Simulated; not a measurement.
# Cost against accuracy in the optics of NaI

Settings are changed, step by step, from a base run on NaI.

Main program and level: unnamed code; DFT, PBE, plane-wave PAW, default files, scalar-relativistic, independent-particle optical response without local fields.

## 1. The structure

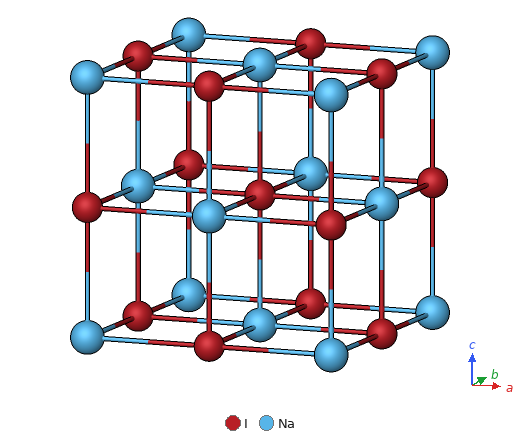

The starting structure, seen slightly off an axis (iodine red, sodium blue). This picture shows the conventional cell, with its axes. Some periodic images of atoms are drawn too.

## 2. Spectrum

The spectrum is a sum over vertical transitions between filled and empty bands at the fixed density, so many empty bands are needed.

input.yaml reads:

```yaml
crystal:
  lattice:
    - [0.0, 3.2364, 3.2364]
    - [3.2364, 0.0, 3.2364]
    - [3.2364, 3.2364, 0.0]
  atoms:
    - { symbol: I, position: [0.5, 0.5, 0.5] }
    - { symbol: Na, position: [0.0, 0.0, 0.0] }
kpoints:
  mp_grid: { grid: [6, 6, 6] }
scf:
  occupations: { method: fixed }
hamiltonian:
  xc: pbe
  pseudopotentials: { kind: paw }
output:
  optics:
    e_range: [0, 20]
    de: 0.05
    sigma: 0.1
    nscf_kmesh: { grid: [8, 8, 8] }
    bands: { spectra_wanted_up_to: 20 }
```

The run is started by

```console
dft run input.yaml --threads 4 --pin off --max-ram 8192MiB --backend cpu --events-out ev --progress --plain --runs-dir out
```

Numbers of over 12 decimals in the logs are rounded to 6 here.

The program printed:

```text
[...]
Crystal: 2 atoms, lattice volume = 67.798 Å³
Basis set: ecut = 420 eV, 1363 PW (Γ)
Bands: 17, of which v1, the nominal top of the filled ones, is band 13 counted from 1 (12 counted from 0)
[...]
Space group: Fm-3m (ITA 225), of the structure as read, at distance tolerance 4.1e-5 Å
k-points: 16 of 216
[...]
preconditioner: auto → none  [insulator: Δε(μ)=3.642 eV  Ē_g=10.593 eV  n_scr=14 (ndim 8)  ℏωp=12.8 eV  f_vac=0.068  ε∞_Penn≈2.4]
[...]
SCF 1 converged in 12 iterations: F = -9001.882578 eV  dr2 = 4.04e-12
[...]
SCF converged after 12 iterations
Free energy (F): -9001.882578 eV
[...]
Fermi energy:    3.033317 eV
[...]
(head of the table of spectra)
# eps_inf(xx yy zz) = 3.774462 3.774462 3.774462
# eps_inf_bands = all
# eps_inf_summed_bands(xx yy zz) = 3.739736 3.739736 3.739736
# eps_inf_completed(xx yy zz) = 3.774462 3.774462 3.774462
# k_sum = mesh_cells
# eps2_relative_error = 0.0011
# eps_inf_relative_error = 0.0038
# f_sum_n_eff(xx yy zz) = 15.736219 15.736219 15.736219 of n_electrons = 26.000000
# f_sum_n_eff_momentum_only(xx yy zz) = 8.286078 8.286078 8.286078
# n_bands = 43
# n_bands_set_by = photon_energy
# valid_up_to_ev = 29.099656
# evaluated_top_ev = 83.000000
# all_electron_strengths = true
# band_completion = completed
# lanczos_steps = 6
# wanted_up_to_ev = 20.000000
# change_inside_cells = 0.0002 (estimated)
```

Elapsed: 6.1 s, on 4 threads of Arm Neoverse V2, shared host; peak memory 0.68 GiB.

Numbers from this step:

- electronic dielectric constant ε∞, mean over x, y and z (by symmetry where fewer were run): 3.774
- absorption onset, first axis (α over 10⁴ cm⁻¹, or the direct gap if that lies higher): 3.649 eV
- main peak of Im epsilon, first axis: 6.025 eV
- centre of weight of the strongest loss peak in the window: 15.03 eV
- photocurrent from vertical transitions in a film 500 nm thick on a perfect mirror (two passes), AM1.5G, no front reflection, all carriers collected: 0.2111 mA/cm²
- least direct gap on the mesh: 3.644 eV
- bands summed: 43
- spectra valid up to: 29.10 eV
- program's estimate of the k-sum error in Im epsilon: 0.11 %
- electrons in the f-sum: 15.74

The Im ε, any direction has structure finer than the step of the table below, so its rows give means over 1 eV, whole bins alone (the curve runs from 0 to 20 eV). Peaks (eV: height): 6.0: 8.56, 7.4: 7.47.

The Im ε, any direction by photon energy; means over each step:

```csv
photon energy (eV),"Im ε, any direction"
3,1.0e-4
4,0.547
5,2.13
6,7.34
7,6.07
8,5.57
9,3.24
10,1.72
11,0.862
12,0.694
13,0.586
14,0.542
15,0.628
16,0.423
17,0.330
18,0.229
19,0.152
```

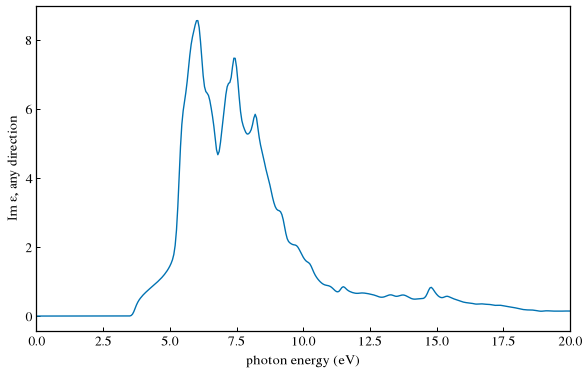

Im ε, any direction against photon energy.

## 3. Spin-orbit coupling

Does spin-orbit coupling matter here? It needs spinor wave functions, so it costs several times more.

This step: DFT, PBE, plane-wave PAW, default files, with spin-orbit coupling, independent-particle optical response without local fields.

input.yaml: that of step 2 with these lines changed.

```diff
@@ -14,3 +14,6 @@
   xc: pbe
-  pseudopotentials: { kind: paw }
+  pseudopotentials: { kind: paw_fr }
+magnetization:
+  noncollinear: true
+  spin_orbit: true
 output:
```

The program printed:

```text
[...]
Crystal: 2 atoms, lattice volume = 67.798 Å³
Basis set: ecut = 420 eV, 1363 PW (Γ)
Bands: 34, of which v1, the nominal top of the filled ones, is band 26 counted from 1 (25 counted from 0)
[...]
k-points: 16 of 216
[...]
SCF 1 converged in 9 iterations: F = -9004.938090 eV  dr2 = 7.53e-12
[...]
SCF converged after 9 iterations
Magnetization: |M| = 0.0000 μB,  M = (+0.0000, +0.0000, +0.0000) μB
[...]
Free energy (F): -9004.938090 eV
[...]
Fermi energy:    3.371020 eV
[...]
(head of the table of spectra)
# eps_inf(xx yy zz) = 3.799680 3.799680 3.799680
# eps_inf_bands = all
# eps_inf_summed_bands(xx yy zz) = 3.763855 3.763855 3.763855
# eps_inf_completed(xx yy zz) = 3.799680 3.799680 3.799680
# k_sum = mesh_cells
# eps2_relative_error = 0.0010
# eps_inf_relative_error = 0.0038
# f_sum_n_eff(xx yy zz) = 15.497297 15.497297 15.497297 of n_electrons = 26.000000
# f_sum_n_eff_momentum_only(xx yy zz) = 8.251182 8.251182 8.251182
# n_bands = 85
# n_bands_set_by = photon_energy
# valid_up_to_ev = 28.806530
# evaluated_top_ev = 83.000000
# all_electron_strengths = true
# band_completion = completed
# lanczos_steps = 6
# wanted_up_to_ev = 20.000000
# change_inside_cells = 0.0002 (estimated)
```

It took 52 s on 4 threads; peak memory 1.4 GiB.

Numbers from this step:

| Item | Value |
| --- | --- |
| electronic dielectric constant ε∞, mean over x, y and z (by symmetry where fewer were run) | 3.800 |
| absorption onset, first axis (α over 10⁴ cm⁻¹, or the direct gap if that lies higher) | 3.337 eV |
| main peak of Im epsilon, first axis | 5.917 eV |
| centre of weight of the strongest loss peak in the window | 14.97 eV |
| photocurrent from vertical transitions in a film 500 nm thick on a perfect mirror (two passes), AM1.5G, no front reflection, all carriers collected | 0.7104 mA/cm² |
| least direct gap on the mesh | 3.307 eV |
| bands summed | 85 |
| spectra valid up to | 28.81 eV |
| program's estimate of the k-sum error in Im epsilon | 0.1 % |
| electrons in the f-sum | 15.50 |

The Im ε has structure finer than the step of the table below, so its rows give means over 1 eV, whole bins alone (the curve runs from 0 to 20 eV). Peaks (eV: height): base run 6.0: 8.56, 7.4: 7.47; spin-orbit coupling 5.9: 7.86, 7.0: 7.02, 7.5: 7.02.

The runs together. Im ε against photon energy; means over each step:

```csv
photon energy (eV),base run,spin-orbit coupling
2,0,0
3,1.0e-4,0.0480
4,0.547,0.638
5,2.13,2.64
6,7.34,6.94
7,6.07,5.82
8,5.57,5.34
9,3.24,3.37
10,1.72,1.72
11,0.862,0.969
12,0.694,0.674
13,0.586,0.598
14,0.542,0.564
15,0.628,0.581
16,0.423,0.452
17,0.330,0.328
18,0.229,0.240
19,0.152,0.160
```

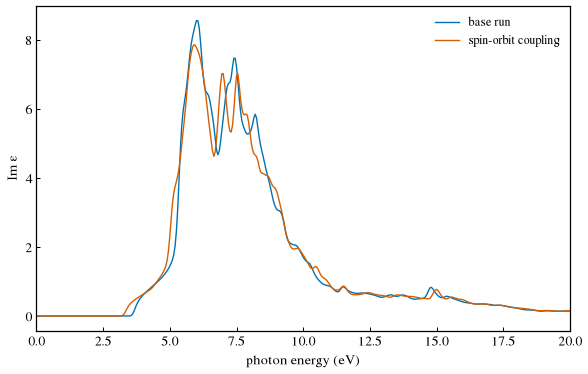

Im ε, plotted against photon energy.

ε∞ goes from 3.77 to 3.80, the least direct gap goes from 3.64 to 3.31 eV, the onset goes from 3.65 to 3.34 eV and the main peak goes from 6.03 to 5.92 eV, at 8.6 times the base run's time.

## 4. Outcome

```
electronic dielectric constant ε∞, mean over x, y and z (by symmetry where fewer were run) (independent particles)                                  : 3.77
absorption onset, first axis (α over 10⁴ cm⁻¹, or the direct gap if that lies higher)                                                               : 3.65 eV
main peak of Im epsilon, first axis                                                                                                                 : 6.03 eV
centre of weight of the strongest loss peak in the window, first axis                                                                               : 15.0 eV
photocurrent from vertical transitions in a film 500 nm thick on a perfect mirror (two passes), AM1.5G, no front reflection, all carriers collected : 0.211 mA/cm²
```

What this shows: ε∞ changes by under 1 % in “spin-orbit coupling”. Absorption passes 10⁴ cm⁻¹ from the direct gap on, 3.64 eV, in the ultraviolet, so the visible is passed. Excitons and phonon-assisted transitions are missing, and so are local fields; PBE gaps are as a rule too small, which pulls the onset down and ε∞ up. In the base run ε includes the program's bounded estimate of what the bands above those summed add. Spin-orbit coupling is left out of the base run although heavy atoms are present.

[Logs are printed without paths, hosts, clocks, repeated set-up lines and the standing remarks that a program may print on its own settings, such as how far it seeks lower states.]

[Hosts, paths, dates, database ids (printed as entryN), source tags and the programs' standing remarks are cut or masked in the printed files.]
